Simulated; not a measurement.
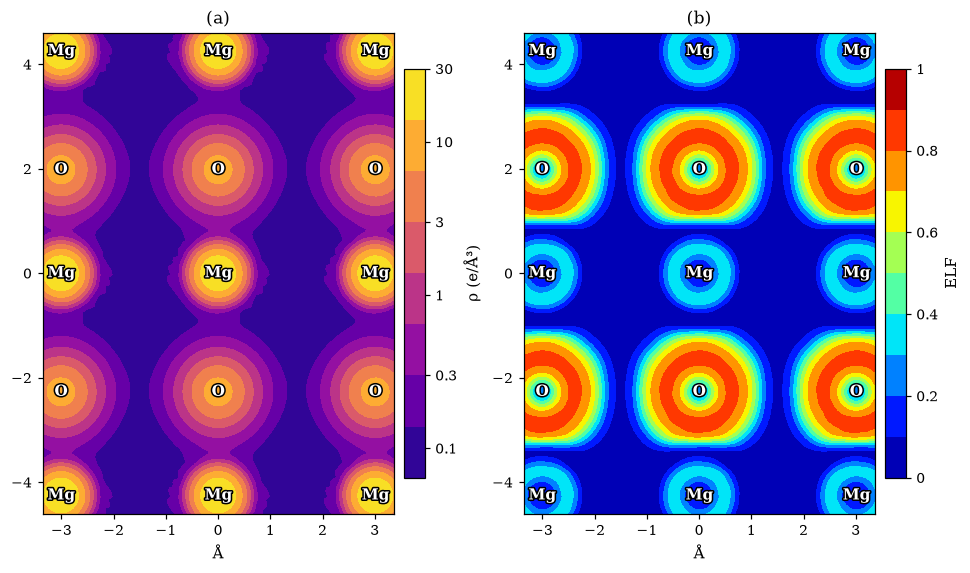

Figure 1: MgO. (a) valence charge density (pseudo); (b) electron localisation function on the (010) plane of the conventional cell.

Space group I4mm; not relaxed (largest force 0.8 eV/Å); PAW files of the earlier set (soft_1).

Method: DFT PBE, scalar-relativistic, plane waves, PAW.

Core electrons are frozen (PAW), and the valence fields are smoothed inside the atomic spheres.

Question: Describe what can be read from this map.

Answer: The section cuts through Mg and O sites. Mg–O (1.98 Å): ρ is about 0.43 e/Å³ halfway; the ELF peaks at about 0.85 in the valence shell of O, 0.6 Å from its nucleus, and is about 0.35 at the midpoint: a closed-shell, largely ionic contact. Mg–O (2.27 Å): ρ at the midpoint is about 0.24 e/Å³; the ELF peaks at about 0.85 in the valence shell of O, 0.7 Å from its nucleus, and is about 0.35 at the midpoint; a closed-shell, largely ionic contact. Between the atoms the lowest density in this plane is 0.06 e/Å³.

Question: Metal or insulator at this level of theory?

Answer: It is gapped, with a Kohn–Sham gap of 4.5 eV on the k-point mesh (the band edges may lie off the mesh, which would make the gap smaller).

Timing: the PBE single point behind this (2 atoms in its input) took 1.4 s of wall time on one thread of AMD EPYC 9R45 (Zen 5), with a peak memory of 0.37 GiB. The command was `dft run input.yaml --threads 1 --pin off --max-ram 2048MiB --backend cpu --events-out ev --progress --plain --runs-dir out`. The host was shared, and the program was a development build.
